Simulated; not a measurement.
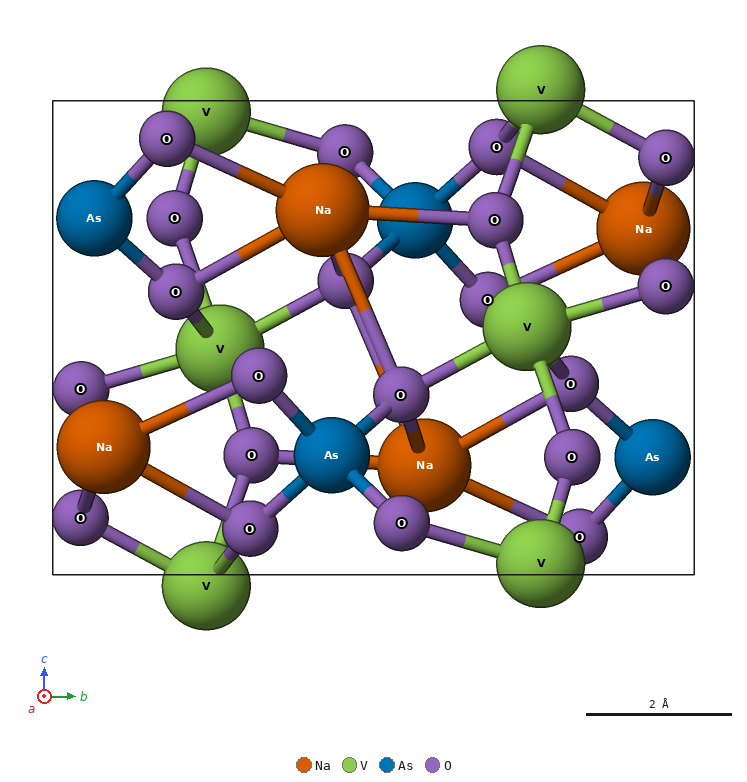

*The structure (ball-and-stick view of the cell of the calculation, along the a axis).*

# Run report: NaVAsO₅, field-gradient calculation (part 1 of 3)

The run: field-gradient calculation of NaVAsO₅ (32 atoms in the cell). Method and program: DFT, r2SCAN, plane-wave PAW, default files, scalar-relativistic, spin-polarised.

It belongs to a series of runs on one base structure; here: functional r2SCAN at the relaxed positions. Figures and captions count atoms from 1; the log counts them from 0 in places.

Log
```
Engine: dft, x86_64-unknown-linux-gnu
Pseudopotentials: kind: paw
Pseudopotential: Na, paw, valence charge 9, recommended cutoff 500 eV (meta_gga), Na.paw
Pseudopotential: V, paw, valence charge 13, recommended cutoff 500 eV (meta_gga), V.paw
Pseudopotential: As, paw, valence charge 15, recommended cutoff 500 eV (meta_gga), As.paw
Pseudopotential: O, paw, valence charge 6, recommended cutoff 500 eV (meta_gga), O.paw
Functional definition: r2SCAN
  parameter k0 = 0.174
  parameter k1 = 0.065
  parameter a1 = 4.9479
  exchange = r2scan_x(k0 = k0, k1 = k1, a1 = a1)
  correlation = r2scan_c
Crystal: 32 atoms, lattice volume = 396.463 Å³
Basis set: ecut = 500 eV, 10053 PW (Γ), exchange–correlation on 200×288×216 points (64 copies of the dense FFT grid, shifted against one another)
Bands: 168, of which v1, the nominal top of the filled ones, is band 134 counted from 1 (133 counted from 0)
Symmetry: 4 space group operations
Space group: P21/c (ITA 14), of the structure as read, at distance tolerance 7.3e-5 Å
Magnetic group: BNS 14.75 (UNI 82), of the structure as read, at distance tolerance 7.3e-5 Å
k-points: 48 of 120
Non-local potential: Na, projectors of the file, l = 0: 3, l = 1: 2, l = 2: 1
Non-local potential: V, projectors of the file, l = 0: 3, l = 1: 2, l = 2: 3, l = 3: 1
Non-local potential: As, projectors of the file, l = 0: 2, l = 1: 2, l = 2: 3, l = 3: 1
Non-local potential: O, projectors of the file, l = 0: 2, l = 1: 2, l = 2: 1
PAW form: soft (Blöchl's): semilocal exchange-correlation on the pseudo side does not see the compensation charge
PAW frozen core: Na, regenerated for the run's functional (the file was generated under x = pbe(κ = 0.804, μ = 0.2195149727645171), c = pbe(β = 0.06672455060314922))
PAW frozen core: V, regenerated for the run's functional (the file was generated under x = pbe(κ = 0.804, μ = 0.2195149727645171), c = pbe(β = 0.06672455060314922))
PAW frozen core: As, regenerated for the run's functional (the file was generated under x = pbe(κ = 0.804, μ = 0.2195149727645171), c = pbe(β = 0.06672455060314922))
PAW frozen core: O, regenerated for the run's functional (the file was generated under x = pbe(κ = 0.804, μ = 0.2195149727645171), c = pbe(β = 0.06672455060314922))
PAW one-centre angular grid: Na, 302 points (default); XC on 339 of its mesh's 2595 points in the sphere
PAW one-centre angular grid: V, 590 points (default); XC on 160 Gauss nodes
PAW one-centre angular grid: As, 590 points (default); XC on 160 Gauss nodes
PAW one-centre angular grid: O, 302 points (default); XC on 160 Gauss nodes
Initial density: superposition of atomic densities (chi_scale 0.1, normalization cell, long waves kept (reshape's long-wave potential 0.03 eV rms))
Starting moments: Σ|m| = 4 μB on 4 of 32 sites
Initial wavefunctions: pseudopotential atomic-orbital guess
Functional: x = r2scan, c = r2scan; τ floored in thin density (d = 2e-4 eV/Å³)
SCF iter   1: F=—  HF=-48472.303884 eV  |F-HF|=—  |Δ(HF+E_count)|=         —  Δρ=4.78e-2 (↑4.78e-2 ↓4.33e-2)  dr2=2.65e1  dr2_τ=6.66e-1  dr2_m=7.98e-1  M=4.000 μB ∫|m|=4.684 μB  β_m=1.00  ethr=3.10e-3  ⟨swp⟩=5.7  Hψ=54546  notcnv=0  defer=957
Mixer restart at iter 1: flushing history
preconditioner: auto → Kerker (q_TF=auto, 2.556 Å⁻¹)  [metal: Δε(μ)=0.002 eV  Ē_g=13.025 eV  σ=0.050 eV  W_gap=0.01  n_scr=106 (ndim 8)  ℏωp=23.9 eV  f_vac=0.011  D(μ)=8.32/eV (n_scr^D=50)]
spin=Collinear: Kerker preconditioning applied to the charge; magnetization (m = ρ↑ − ρ↓) channel mixes plain (no charge-response kernel on spin).
SCF iter   2: F=—  HF=-48469.363348 eV  |F-HF|=—  |Δ(HF+E_count)|=    2.94e0  Δρ=3.23e-2 (↑3.23e-2 ↓3.03e-2)  dr2=1.49e1  dr2_τ=1.12e-1  dr2_m=4.69e-2  M=4.000 μB ∫|m|=4.821 μB  β_m=1.00  ethr=3.10e-3  ⟨swp⟩=2.0  Hψ=31816  notcnv=0  defer=1784  κ⁻¹=1.0e0(r=1)
preconditioner: auto → Resta (q_TF=auto, 2.556 Å⁻¹)  ε∞=4.4  [insulator: Δε(μ)=0.493 eV  Ē_g=12.943 eV  σ=0.050 eV  W_gap=0.99  n_scr=106 (ndim 8)  ℏωp=23.9 eV  f_vac=0.018  D(μ)=0.08/eV (n_scr^D=0)  ε∞_Penn≈4.4]
spin=Collinear: Resta preconditioning applied to the charge; magnetization (m = ρ↑ − ρ↓) channel mixes plain (no charge-response kernel on spin).
SCF iter   3: F=—  HF=-48466.773477 eV  |F-HF|=—  |Δ(HF+E_count)|=    2.59e0  Δρ=1.60e-2 (↑1.46e-2 ↓1.60e-2)  dr2=4.23e0  dr2_τ=2.97e-2  dr2_m=3.94e-2  M=4.000 μB ∫|m|=4.915 μB  β_m=1.00  ethr=3.10e-3  ⟨swp⟩=2.0  Hψ=27723  notcnv=0  defer=1787  κ⁻¹=1.4e-1(r=2)
SCF iter   4: F=—  HF=-48466.479587 eV  |F-HF|=—  |Δ(HF+E_count)|=   2.94e-1  Δρ=6.60e-3 (↑6.60e-3 ↓6.41e-3)  dr2=7.11e-1  dr2_τ=7.33e-3  dr2_m=2.06e-3  M=4.000 μB ∫|m|=5.049 μB  β_m=1.00  ethr=1.58e-3  ⟨swp⟩=2.4  Hψ=27856  notcnv=0  defer=2027  κ⁻¹=3.3e-2(r=3)
SCF iter   5: F=—  HF=-48466.392698 eV  |F-HF|=—  |Δ(HF+E_count)|=   8.69e-2  Δρ=4.20e-3 (↑4.10e-3 ↓4.20e-3)  dr2=2.38e-1  dr2_τ=3.00e-3  dr2_m=2.95e-4  M=4.000 μB ∫|m|=5.125 μB  β_m=1.00  ethr=2.65e-4  ⟨swp⟩=2.5  Hψ=21200  notcnv=0  defer=2089  κ⁻¹=6.1e-3(r=4)
SCF iter   6: F=—  HF=-48466.420950 eV  |F-HF|=—  |Δ(HF+E_count)|=         —  Δρ=2.22e-3 (↑2.22e-3 ↓2.17e-3)  dr2=8.34e-2  dr2_τ=8.63e-4  dr2_m=3.06e-4  M=4.000 μB ∫|m|=5.155 μB  β_m=1.00  ethr=8.89e-5  ⟨swp⟩=2.0  Hψ=29939  notcnv=0  defer=2089
Mixer restart at iter 6: flushing history
SCF iter   7: F=—  HF=-48466.433860 eV  |F-HF|=—  |Δ(HF+E_count)|=   1.29e-2  Δρ=1.57e-3 (↑1.51e-3 ↓1.57e-3)  dr2=4.66e-2  dr2_τ=4.19e-4  dr2_m=3.30e-5  M=4.000 μB ∫|m|=5.163 μB  β_m=1.00  ethr=3.11e-5  ⟨swp⟩=2.0  Hψ=17282  notcnv=0  defer=2089  κ⁻¹=1.0e0(r=1)
SCF iter   8: F=—  HF=-48466.450652 eV  |F-HF|=—  |Δ(HF+E_count)|=   1.68e-2  Δρ=7.31e-4 (↑7.31e-4 ↓7.10e-4)  dr2=1.19e-2  dr2_τ=9.41e-5  dr2_m=1.48e-5  M=4.000 μB ∫|m|=5.183 μB  β_m=1.00  ethr=1.74e-5  ⟨swp⟩=2.6  Hψ=26260  notcnv=0  defer=2089  κ⁻¹=2.0e-2(r=2)
SCF iter   9: F=—  HF=-48466.453686 eV  |F-HF|=—  |Δ(HF+E_count)|=   3.03e-3  Δρ=3.06e-4 (↑2.69e-4 ↓3.06e-4)  dr2=2.21e-3  dr2_τ=1.38e-5  dr2_m=1.15e-5  M=4.000 μB ∫|m|=5.189 μB  β_m=1.00  ethr=4.43e-6  ⟨swp⟩=2.0  Hψ=23390  notcnv=0  defer=2089  κ⁻¹=7.5e-3(r=3)
SCF iter  10: F=—  HF=-48466.453455 eV  |F-HF|=—  |Δ(HF+E_count)|=   2.30e-4  Δρ=2.05e-4 (↑2.05e-4 ↓2.01e-4)  dr2=5.15e-4  dr2_τ=7.13e-6  dr2_m=1.10e-6  M=4.000 μB ∫|m|=5.189 μB  β_m=1.00  ethr=8.26e-7  ⟨swp⟩=2.0  Hψ=23333  notcnv=0  defer=2089  κ⁻¹=1.9e-3(r=4)
SCF iter  11: F=—  HF=-48466.453882 eV  |F-HF|=—  |Δ(HF+E_count)|=   4.27e-4  Δρ=7.22e-5 (↑7.08e-5 ↓7.22e-5)  dr2=7.38e-5  dr2_τ=1.07e-6  dr2_m=5.87e-7  M=4.000 μB ∫|m|=5.187 μB  β_m=1.00  ethr=1.92e-7  ⟨swp⟩=2.0  Hψ=22086  notcnv=0  defer=2088  κ⁻¹=5.2e-4(r=5)
SCF iter  12: F=—  HF=-48466.453944 eV  |F-HF|=—  |Δ(HF+E_count)|=   6.18e-5  Δρ=3.32e-5 (↑3.32e-5 ↓3.31e-5)  dr2=1.13e-5  dr2_τ=2.20e-7  dr2_m=7.58e-8  M=4.000 μB ∫|m|=5.186 μB  β_m=1.00  ethr=2.75e-8  ⟨swp⟩=2.0  Hψ=22708  notcnv=0  defer=2084  κ⁻¹=1.2e-4(r=6)
SCF iter  13: F=—  HF=-48466.453956 eV  |F-HF|=—  |Δ(HF+E_count)|=   1.19e-5  Δρ=2.04e-5 (↑2.04e-5 ↓1.91e-5)  dr2=4.01e-6  dr2_τ=7.16e-8  dr2_m=2.31e-8  M=4.000 μB ∫|m|=5.186 μB  β_m=1.00  ethr=4.23e-9  ⟨swp⟩=2.0  Hψ=21266  notcnv=0  defer=2080  κ⁻¹=1.6e-5(r=7)
SCF iter  14: F=—  HF=-48466.453960 eV  |F-HF|=—  |Δ(HF+E_count)|=   3.73e-6  Δρ=1.05e-5 (↑1.05e-5 ↓9.77e-6)  dr2=1.03e-6  dr2_τ=2.12e-8  dr2_m=6.51e-9  M=4.000 μB ∫|m|=5.186 μB  β_m=1.00  ethr=1.50e-9  ⟨swp⟩=2.0  Hψ=28117  notcnv=0  defer=2080  κ⁻¹=4.9e-6(r=8)
SCF iter  15: F=—  HF=-48466.453960 eV  |F-HF|=—  |Δ(HF+E_count)|=   4.62e-7  Δρ=5.26e-6 (↑5.26e-6 ↓5.07e-6)  dr2=2.58e-7  dr2_τ=7.42e-9  dr2_m=1.38e-9  M=4.000 μB ∫|m|=5.186 μB  β_m=1.00  ethr=3.85e-10  ⟨swp⟩=2.4  Hψ=24329  notcnv=0  defer=2080  κ⁻¹=2.4e-6(r=8)
SCF iter  16: F=—  HF=-48466.453961 eV  |F-HF|=—  |Δ(HF+E_count)|=   2.77e-7  Δρ=2.02e-6 (↑2.02e-6 ↓2.00e-6)  dr2=4.40e-8  dr2_τ=9.12e-10  dr2_m=6.42e-10  M=4.000 μB ∫|m|=5.186 μB  β_m=1.00  ethr=9.62e-11  ⟨swp⟩=2.0  Hψ=28032  notcnv=0  defer=2080  κ⁻¹=2.0e-6(r=8)
SCF iter  17: F=—  HF=-48466.453961 eV  |F-HF|=—  |Δ(HF+E_count)|=   6.77e-8  Δρ=1.37e-6 (↑1.37e-6 ↓1.36e-6)  dr2=2.71e-8  dr2_τ=3.54e-10  dr2_m=6.40e-11  M=4.000 μB ∫|m|=5.186 μB  β_m=1.00  ethr=1.64e-11  ⟨swp⟩=2.0  Hψ=27197  notcnv=0  defer=2080  κ⁻¹=1.3e-6(r=8)
SCF iter  18: F=-48466.453961 eV  HF=-48466.453961 eV  |F-HF|=8.00e-9  |Δ(HF+E_count)|=   2.87e-8  Δρ=1.01e-6 (↑9.83e-7 ↓1.01e-6)  dr2=1.65e-8  dr2_τ=1.54e-10  dr2_m=4.41e-11  M=4.000 μB ∫|m|=5.186 μB  ethr=1.01e-11  ⟨swp⟩=12.4  Hψ=108876  notcnv=0
SCF 1 converged in 18 iterations: F = -48466.453961 eV  dr2 = 1.65e-8
  greatest PAW one-centre occupation: 1.000 electrons in one spin orbital (limit 2), on the Na atom at site 3 (counted from 0), in its partial waves of l = 0
```

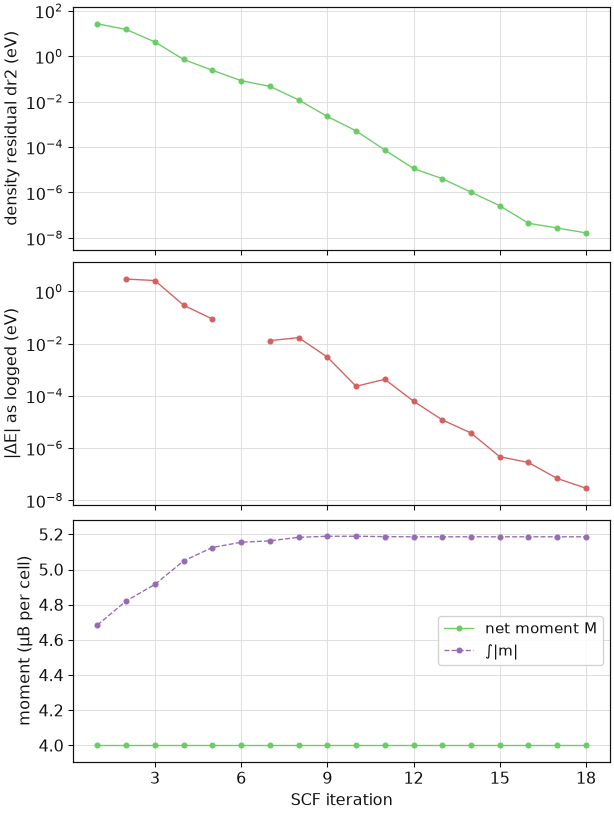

*Convergence of the self-consistent field: density residual dr2, size of the energy change and magnetic moment against the SCF iteration.*

The residual falls at every step. The net moment stays at 4.0 μB per cell.

```
WARN: an SCF from antiferromagnetic starting moments (0.00, 0.00, 0.00, 0.00, 1.04, -1.04, -1.04, 1.04, 0.00, 0.00, 0.00, 0.00, 0.00, 0.00, 0.00, 0.00, 0.00, 0.00, 0.00, 0.00, 0.00, 0.00, 0.00, 0.00, 0.00, 0.00, 0.00, 0.00, 0.00, 0.00, 0.00, 0.00 Bohr magnetons, atom by atom) was not made, by what the run has read of turns of its moments that order reads lower: the deck asks for what bars it, or types moments that do (magnetization.spin_polarized, in the input reference, names some of the keys), or the run goes by scf.lower_state_search: light, the default, which as a rule tries one only behind a close that has lost an order of both signs, or on which an open d or half-filled 4f shell of a PAW file has lost a moment that was set nearer to Hund's than to what is left; or, under a Hubbard U, one that names an f shell that the input leaves bare beside given moments, or a larger moment for a shell of low spin that is given one. standard, with a start from the atoms, tries one behind each close (in a relaxation, ahead of its steps or at their end). To set out from that order, type those moments (crystal.atoms[].spin; where shells were raised to Hund's moment, beside crystal.symmetry.detect: false) under scf.lower_state_search: light. The bands of the close that named these starting moments, or of the one ahead of a search that led to it (under cold or Methfessel-Paxton smearing those of the Gaussian ahead of it) read a cost of -13.21 meV for the turn to them, carried on from a small turn (-13.21 by the pairs of d shells alone)
this state was not tested for a lower state beside it, because the mixer in use, unlike msr1, does not test its closes by its own steps (another_mixer; see scf.mixing.algorithm and scf.lower_state_search)
SCF converged after 18 iterations
Magnetization: 4.0000 μB (136.0000 up, 132.0000 down)
Absolute magnetization: 5.1889 μB (∫|ρ↑−ρ↓|, with the PAW one-centre terms)
Spin contamination: 0.0618 ħ² per cell (⟨S²⟩ above its minimum at these occupations)
Per-site moments (μB) at R_I (Å): [(0.0002739717146554239, 0.9882741745249121), (0.0002739717146553722, 0.9882741745249118), (0.00027397171465529005, 0.9882741745249118), (0.0002739717146552118, 0.9882741745249123), (0.7318713104647776, 0.6835282545062977), (0.731871310464778, 0.6835282545062978), (0.7318713104647776, 0.6835282545062976), (0.7318713104647777, 0.6835282545062975), (0.004062209323870327, 0.7066086887030336), (0.0040622093238704025, 0.7066086887030336), (0.004062209323870324, 0.7066086887030334), (0.004062209323870203, 0.7066086887030336), (0.007287231832301829, 0.7066086887030336), (0.007287231832301831, 0.7066086887030336), (0.007287231832301819, 0.7066086887030334), (0.007287231832301854, 0.7066086887030336), (0.0004555821506789386, 0.7101202848182785), (0.0004555821506788344, 0.7101202848182785), (0.00045558215067896513, 0.7101202848182785), (0.0004555821506787246, 0.7101202848182786), (-0.09975928310224846, 0.6835282545062977), (-0.09975928310224837, 0.6835282545062978), (-0.0997592831022485, 0.6835282545062976), (-0.09975928310224835, 0.6835282545062975), (0.0064619504368456345, 0.7115475968134454), (0.006461950436845705, 0.7115475968134449), (0.0064619504368458435, 0.7115475968134449), (0.006461950436845694, 0.7115475968134453), (0.012778453402885807, 0.7078433392486215), (0.01277845340288566, 0.7078433392486216), (0.012778453402885755, 0.7078433392486215), (0.012778453402885751, 0.7078433392486215)]
Free energy (F): -48466.453961 eV
Harris-Foulkes:  -48466.453961 eV  (|F-HF|=8.00e-9)
Internal energy: -48466.453893 eV  (E = F + TS)
E sigma→0 (E₀):  -48466.453927 eV
Entropy (-TS):   -0.000068 eV (-0.002 meV/atom)
Fermi energy:    7.114958 eV
--- Per-component energies (eV) ---
  E_band       = -3573.469508
  E_kinetic    = 5741.170163
  E_local      = -26085.998066  (includes V_loc(G=0)·N_el)
  E_nonlocal   = -1436.711100
  E_hartree    = 11147.767530
  E_xc         = -2405.226902
  E_vxc        = -3398.128532  (∫ρ·V_xc dr)
  E_paw        = -16165.487377  (= ΣΔE_a)
  E_vpaw       = -916.514950  (= ΣTr[D̂ρ^β])
  E_aug_tail   = 0.021126  (compensation charges beyond the density's cutoff)
  E_vtau       = 227.161567  (kinetic-family band-sum trace: ∫τ·v_τ [+ j·A + Jᵃ·Aᵃ] dr)
  E_ewald      = -19254.352625
  E_core_change = -7.636642  (= ΣΔE_core)
  E_smearing   = -0.000068  (= −TS)
  E_closure    = -0.000000  (closes the sum)
  Σ components = -48466.453961   (vs F -48466.453961, Δ=0.00e0)
--- Forces (eV/Å), atoms counted from 1 ---
  atom   1  Na     0.00354216    -0.00869000     0.00001208
  atom   2  Na    -0.00354216    -0.00869000    -0.00001208
  atom   3  Na    -0.00354216     0.00869000    -0.00001208
  atom   4  Na     0.00354216     0.00869000     0.00001208
  atom   5  V     -0.13482762    -0.04982937     0.23724119
  atom   6  V      0.13482762    -0.04982937    -0.23724119
  atom   7  V      0.13482762     0.04982937    -0.23724119
  atom   8  V     -0.13482762     0.04982937     0.23724119
  atom   9  As     0.00852068     0.13407809    -0.00235512
  atom  10  As    -0.00852068     0.13407809     0.00235512
  atom  11  As    -0.00852068    -0.13407809     0.00235512
  atom  12  As     0.00852068    -0.13407809    -0.00235512
  atom  13  O     -0.18319775    -0.42354561    -0.34402994
  atom  14  O      0.18319775    -0.42354561     0.34402994
  atom  15  O      0.18319775     0.42354561     0.34402994
  atom  16  O     -0.18319775     0.42354561    -0.34402994
  atom  17  O      0.48760690    -0.30499570    -0.30470168
  atom  18  O     -0.48760690    -0.30499570     0.30470168
  atom  19  O     -0.48760690     0.30499570     0.30470168
  atom  20  O      0.48760690     0.30499570    -0.30470168
  atom  21  O      0.10743323     0.08060601    -0.26153727
  atom  22  O     -0.10743323     0.08060601     0.26153727
  atom  23  O     -0.10743323    -0.08060601     0.26153727
  atom  24  O      0.10743323    -0.08060601    -0.26153727
  atom  25  O     -0.43672912     0.28781296     0.33422964
  atom  26  O      0.43672912     0.28781296    -0.33422964
  atom  27  O      0.43672912    -0.28781296    -0.33422964
  atom  28  O     -0.43672912    -0.28781296     0.33422964
  atom  29  O      0.22224898     0.38667647     0.40674905
  atom  30  O     -0.22224898     0.38667647    -0.40674905
  atom  31  O     -0.22224898    -0.38667647    -0.40674905
  atom  32  O      0.22224898    -0.38667647     0.40674905
  max |Σ_I F_I| component: 1.67e-16 eV/Å
--- Stress (GPa, compression-positive) ---
       -6.565015      -0.000000      -0.745849
       -0.000000      -7.230618      -0.000000
       -0.745893      -0.000000      -5.935789
  P = ⅓ Tr σ = -6.5771 GPa (-65.771 kbar)
```

Time and hardware: a run of the calculation behind this (32 atoms in its input) took 5.3 min of wall time on 4 threads of Intel Xeon Platinum 8488C (Sapphire Rapids), with a peak memory of 6.5 GiB. Launch command: `dft run input.yaml --threads 4 --pin off --max-ram 10240MiB --backend cpu --events-out ev --progress --plain --runs-dir out`. The host was shared, so the time is rough. The program was a development build.
